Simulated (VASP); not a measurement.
# Which native defect does GePd form most easily?, part 2 of 7

Which native defect is cheapest in GePd, and how does that change with the growth condition? The start is a cell from a database of measured crystal structures.

VASP 6.6.1, plane waves and PAW; the level of theory is named at each step.

So far. Step 2 (Relaxing the host crystal): The run ended after 14 ionic steps, 0.718 eV below its first step, once forces and stress met EDIFFG = -0.02.

### 3. The perfect supercell

Level of this step: PBEsol; plane waves and PAW (Pd, Ge) (VASP).

System of this step: GePd. It takes space group Pnma (No. 62, orthorhombic). Conventional cell: a = 5.735 Å, b = 3.554 Å, c = 6.210 Å, α = 90.00°, β = 90.00°, γ = 90.00°. Nearest to Pd lie 6 Ge at 2.48 to 2.64 Å. Nearest to Ge lie 6 Pd at 2.48 to 2.64 Å. Farther neighbours are not listed.

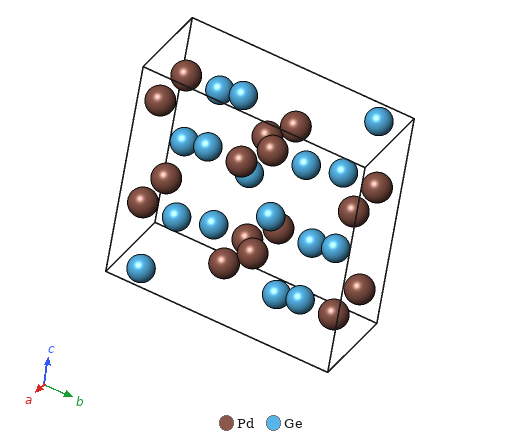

The cell of this step (palladium brown, germanium blue).

The same cell, mesh and cutoff without the defect give the energy to subtract and, in a gapped host, the band edges to count from, so that most errors cancel.

Input file INCAR:

```
SYSTEM = GePd
PREC = Normal
ENCUT = 300
EDIFF = 1E-05
NELM = 120
ISMEAR = 1
SIGMA = 0.2
LREAL = Auto
ALGO = Fast
GGA = PS
LORBIT = 11
LWAVE = .FALSE.
LCHARG = .FALSE.
KPAR = 4
NCORE = 2
```

Input file POSCAR:

```
GePd
1.0
   -5.7353034346      3.5540955069      6.2095534371
    5.7353034346     -3.5540955069      6.2095534371
    5.7353034346      3.5540955069     -6.2095534371
Pd Ge
16 16
Direct
    0.5302658260      0.4027106603      0.6224448344
    0.0302658259      0.9027106604      0.6224448344
    0.0302658259      0.4027106603      0.1224448344
    0.5302658259      0.9027106604      0.1224448344
    0.4697341740      0.5972893396      0.3775551656
    0.9697341740      0.0972893397      0.3775551656
    0.9697341740      0.5972893396      0.8775551656
    0.4697341741      0.0972893397      0.8775551656
    0.5302658259      0.4078209916      0.1275551656
    0.0302658259      0.9078209916      0.1275551656
    0.0302658260      0.4078209916      0.6275551656
    0.5302658259      0.9078209916      0.6275551656
    0.4697341741      0.5921790084      0.8724448344
    0.9697341740      0.0921790085      0.8724448344
    0.9697341740      0.5921790084      0.3724448344
    0.4697341740      0.0921790085      0.3724448344
    0.8348414773      0.6170933966      0.5322519194
    0.3348414772      0.1170933967      0.5322519194
    0.3348414772      0.6170933966      0.0322519194
    0.8348414773      0.1170933966      0.0322519194
    0.1651585227      0.3829066034      0.4677480806
    0.6651585228      0.8829066034      0.4677480806
    0.6651585227      0.3829066033      0.9677480806
    0.1651585227      0.8829066034      0.9677480806
    0.3348414772      0.3025895578      0.2177480806
    0.8348414772      0.8025895579      0.2177480806
    0.8348414772      0.3025895578      0.7177480806
    0.3348414772      0.8025895579      0.7177480806
    0.6651585228      0.6974104422      0.7822519194
    0.1651585228      0.1974104422      0.7822519194
    0.1651585228      0.6974104422      0.2822519194
    0.6651585228      0.1974104422      0.2822519194
```

Input file KPOINTS:

```
Automatic mesh
0
Gamma
4 4 4
0 0 0
```

The projector-augmented-wave data sets are Pd and Ge (PBE family, release 64).

Launch:

```console
mpirun -np 8 vasp_std
```

What it wrote:

```text
[banner, memory and clock lines left out]
running    8 mpi-ranks, on    1 nodes
 distrk:  each k-point on    2 cores,    4 groups
 distr:  one band on    2 cores,    1 groups

 POSCAR found type information on POSCAR PdGe
 POSCAR found :  2 types and      32 ions
 [... a notice as in an earlier step ...]

 LDA part: xc-table for (Slater+PW92), standard interpolation
 POSCAR, INCAR and KPOINTS ok, starting setup
 FFT: planning ... GRIDC
 FFT: planning ... GRID_SOFT
 FFT: planning ... GRID
 WAVECAR not read
 entering main loop
       N       E                     dE             d eps       ncg     rms          rms(c)
DAV:   1     0.894479362281E+03    0.89448E+03   -0.74667E+04  4824   0.989E+02
DAV:   2    -0.138931038223E+03   -0.10334E+04   -0.98044E+03  5240   0.249E+02
DAV:   3    -0.196353727838E+03   -0.57423E+02   -0.55715E+02  5640   0.527E+01
DAV:   4    -0.197658154709E+03   -0.13044E+01   -0.12936E+01  5552   0.790E+00
DAV:   5    -0.197692681046E+03   -0.34526E-01   -0.34465E-01  5880   0.117E+00    0.337E+01
RMM:   6    -0.191720501876E+03    0.59722E+01   -0.41966E+01  4824   0.176E+01    0.148E+01
RMM:   7    -0.190689381944E+03    0.10311E+01   -0.42969E+00  4895   0.577E+00    0.822E+00
RMM:   8    -0.190465387569E+03    0.22399E+00   -0.69672E-01  5066   0.172E+00    0.114E+00
RMM:   9    -0.190467645706E+03   -0.22581E-02   -0.18426E-01  5419   0.713E-01    0.386E-01
RMM:  10    -0.190469420393E+03   -0.17747E-02   -0.25883E-02  5505   0.326E-01    0.190E-01
RMM:  11    -0.190469929578E+03   -0.50919E-03   -0.11395E-02  5414   0.185E-01    0.647E-02
RMM:  12    -0.190469956377E+03   -0.26798E-04   -0.21510E-03  5401   0.970E-02    0.360E-02
RMM:  13    -0.190470019554E+03   -0.63178E-04   -0.67417E-04  5571   0.408E-02    0.236E-02
RMM:  14    -0.190470024317E+03   -0.47627E-05   -0.13372E-04  5277   0.214E-02    0.135E-02
RMM:  15    -0.190470022682E+03    0.16355E-05   -0.28260E-05  3456   0.111E-02
   1 F= -.19047002E+03 E0= -.19047692E+03  d E =0.207018E-01
```

Elapsed: 72 s, on 8 MPI ranks of Intel Xeon 6975P-C (Granite Rapids), shared host; peak memory 2.5 GiB; 9.4 min of CPU time.

Parts of OUTCAR (step 3):

```text
  LATTYP: Found a body centered orthorhombic cell.
 ALAT       =     7.1081910138
 B/A-ratio  =     1.6137167455
 C/A-ratio  =     1.7471543533

 Found     18 irreducible k-points:

   k-points           NKPTS =     18   k-points in BZ     NKDIM =     18   number of bands    NBANDS=    134

   dimension x,y,z NGX =    40 NGY =   40 NGZ =   40
   dimension x,y,z NGXF=    80 NGYF=   80 NGZF=   80

   ENCUT  =  300.0 eV  22.05 Ry    4.70 a.u.  12.95 12.95 12.95*2*pi/ulx,y,z

   NELECT =     224.0000    total number of electrons

 E-fermi :   8.3039

 k-point     1 :       0.0000    0.0000    0.0000
  band No.  band energies     occupation
    ...
    106       6.7446      2.00000
    107       6.8097      2.00000
    108       6.8097      2.00000
    109       6.9897      2.00000
    110       7.7797      2.00132
    111       8.6982     -0.01752
    112       8.6982     -0.01752
    113       8.7248     -0.01125
    114       8.7347     -0.00943
    115       8.7347     -0.00943
    ...

 k-point     2 :       0.2500   -0.0000    0.0000
  band No.  band energies     occupation
    ...
    107       6.9541      2.00000
    108       6.9541      2.00000
    109       6.9851      2.00000
    110       7.2234      2.00000
    111       8.0807      2.06672
    112       8.6480     -0.03533
    113       8.6480     -0.03533
    114       8.9179     -0.00013
    115       9.0332     -0.00000
    116       9.0332     -0.00000
    ...

  Total        2.5000476      1.1566690      0.9904729      0.0000000      0.0000000      0.0000000
  in kB        7.9113939      3.6602758      3.1343488      0.0000000      0.0000000      0.0000000
  external PRESSURE =       4.9020062 kB  Pullay stress =       0.0000000 kB

  energy-cutoff  :      300.00
  volume of cell :      506.30
      direct lattice vectors                 reciprocal lattice vectors
    -5.735303435  3.554095507  6.209553437     0.000000000  0.140682770  0.080521088
     5.735303435 -3.554095507  6.209553437     0.087179346  0.000000000  0.080521088
     5.735303435  3.554095507 -6.209553437     0.087179346  0.140682770  0.000000000

 POSITION                                       TOTAL-FORCE (eV/Angst)
 -----------------------------------------------------------------------------------
      2.83834      2.66557      1.92826        -0.011085     -0.000000     -0.006229
      8.57365     -0.88852      1.92826        -0.011085     -0.000000     -0.006229
      2.83834     -0.88852      1.92826        -0.011085     -0.000000     -0.006229
      2.83834     -0.88852      8.13782        -0.011085     -0.000000     -0.006229
      2.89696      0.88852      4.28129         0.011085      0.000000      0.006229
     -2.83834      4.44262      4.28129         0.011085      0.000000      0.006229
      2.89696      4.44262      4.28129         0.011085      0.000000      0.006229
      2.89696      4.44262     -1.92826         0.011085      0.000000      0.006229
      0.02931      0.88852      5.03304         0.011085     -0.000000     -0.006229
      5.76461     -2.66557      5.03304         0.011085      0.000000     -0.006229
      5.76461      0.88852     -1.17651         0.011085      0.000000     -0.006229
      5.76461      0.88852      5.03304         0.011085     -0.000000     -0.006229
      5.70599      2.66557      1.17651        -0.011085     -0.000000      0.006229
     -0.02931      6.21967      1.17651        -0.011085     -0.000000      0.006229
     -0.02931      2.66557      7.38607        -0.011085      0.000000      0.006229
     -0.02931      2.66557      1.17651        -0.011085     -0.000000      0.006229
      1.80377      2.66557      5.71082         0.052200     -0.000000      0.009135
      1.80377      2.66557     -0.49873         0.052200     -0.000000      0.009135
      1.80377     -0.88852      5.71082         0.052200     -0.000000      0.009135
     -3.93153      2.66557      5.71082         0.052200     -0.000000      0.009135
      3.93153      0.88852      0.49873        -0.052200      0.000000     -0.009135
      3.93153      0.88852      6.70829        -0.052200      0.000000     -0.009135
      3.93153      4.44262      0.49873        -0.052200      0.000000     -0.009135
      9.66683      0.88852      0.49873        -0.052200      0.000000     -0.009135
      1.06388      0.88852      2.60604        -0.052200     -0.000000      0.009135
      1.06388      0.88852      8.81560        -0.052200      0.000000      0.009135
      1.06388      4.44262      2.60604        -0.052200     -0.000000      0.009135
      6.79918      0.88852      2.60604        -0.052200     -0.000000      0.009135
      4.67143      2.66557      3.60351         0.052200      0.000000     -0.009135
      4.67143      2.66557     -2.60604         0.052200      0.000000     -0.009135
      4.67143     -0.88852      3.60351         0.052200     -0.000000     -0.009135
     -1.06388      2.66557      3.60351         0.052200      0.000000     -0.009135
 -----------------------------------------------------------------------------------
    total drift:                                0.000000     -0.000001     -0.000000

  FREE ENERGIE OF THE ION-ELECTRON SYSTEM (eV)
  ---------------------------------------------------
  free  energy   TOTEN  =      -190.4700226816 eV

  energy  without entropy=     -190.4907245007  energy(sigma->0) =     -190.47692329

 total charge
# of ion       s       p       d       tot
------------------------------------------
    1        0.484   0.596   8.562   9.641
    2        0.484   0.596   8.562   9.641
    3        0.484   0.596   8.562   9.641
    4        0.484   0.596   8.562   9.641
    5        0.484   0.596   8.562   9.641
    6        0.484   0.596   8.562   9.641
    7        0.484   0.596   8.562   9.641
    8        0.484   0.596   8.562   9.641
    9        0.484   0.596   8.562   9.641
   10        0.484   0.596   8.562   9.641
   11        0.484   0.596   8.562   9.641
   12        0.484   0.596   8.562   9.641
   13        0.484   0.596   8.562   9.641
   14        0.484   0.596   8.562   9.641
   15        0.484   0.596   8.562   9.641
   16        0.484   0.596   8.562   9.641
   17        1.150   1.116   0.103   2.369
   18        1.150   1.116   0.103   2.369
   19        1.150   1.116   0.103   2.369
   20        1.150   1.116   0.103   2.369
   21        1.150   1.116   0.103   2.369
   22        1.150   1.116   0.103   2.369
   23        1.150   1.116   0.103   2.369
   24        1.150   1.116   0.103   2.369
   25        1.150   1.116   0.103   2.369
   26        1.150   1.116   0.103   2.369
   27        1.150   1.116   0.103   2.369
   28        1.150   1.116   0.103   2.369
   29        1.150   1.116   0.103   2.369
   30        1.150   1.116   0.103   2.369
   31        1.150   1.116   0.103   2.369
   32        1.150   1.116   0.103   2.369
--------------------------------------------------
tot         26.140  27.389 138.625 192.154

[... 2 parts as in an earlier step ...]

[... 7 further parts left out ...]
```

This step gave:

```yaml
electronic_cycles: 15
electrons: 224
free_energy_toten: -190.4700 eV
energy_at_zero_smearing: -190.4769 eV
fermi_energy: 8.304 eV
```

Force (size) by element, in eV/Å:

```
element  atoms    mean  spread (r.m.s.)   least  largest
     Pd     16  0.0127           0.0000  0.0127   0.0127
     Ge     16  0.0530           0.0000  0.0530   0.0530
```

The atoms with the largest values:

```
atom        x, y, z (Å)             force (eV/Å)
Ge32  -1.06, 2.67, 3.60  0.0522, 0.0000, -0.0091
Ge31  4.67, -0.89, 3.60  0.0522, 0.0000, -0.0091
Ge30  4.67, 2.67, -2.61  0.0522, 0.0000, -0.0091
Ge29   4.67, 2.67, 3.60  0.0522, 0.0000, -0.0091
Ge28   6.80, 0.89, 2.61  -0.0522, 0.0000, 0.0091
Ge27   1.06, 4.44, 2.61  -0.0522, 0.0000, 0.0091
Ge26   1.06, 0.89, 8.82  -0.0522, 0.0000, 0.0091
Ge25   1.06, 0.89, 2.61  -0.0522, 0.0000, 0.0091
```

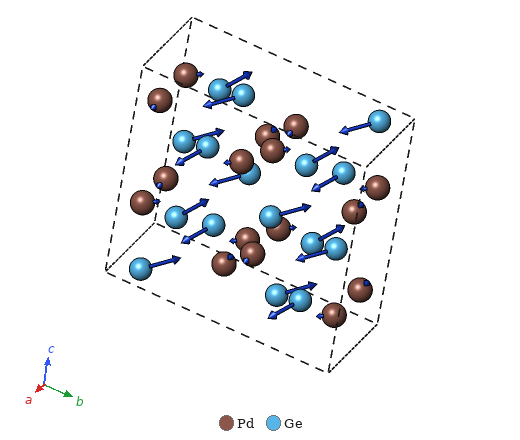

Force as arrows, the longest 0.0530 eV/Å.

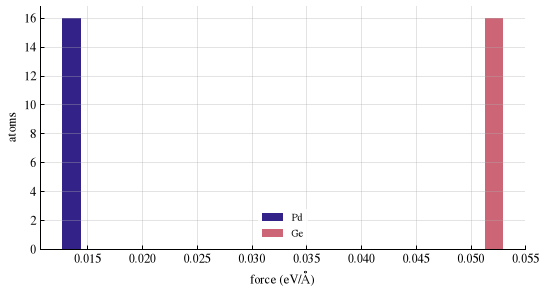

Force as a stacked histogram.

The host is treated as a metal, as its relaxation found a gap under 0.3 eV or none, and only the neutral defect is run.

[end of part 2 of 7]

[Lines on the potential files, build, host, timing and source positions are cut from VASP's logs without a mark.]

[Logs are printed without paths, hosts, clocks, repeated set-up lines and the standing remarks that a program may print on its own settings, such as how far it seeks lower states.]

[Hosts, paths, dates, database ids (printed as entryN), source tags and the programs' standing remarks are cut or masked in the printed files.]

[Runs that stopped without an error message from VASP are left out.]

[In band tables of VASP the shares of atoms and orbitals are scaled to a sum of 1 inside the atoms' spheres.]
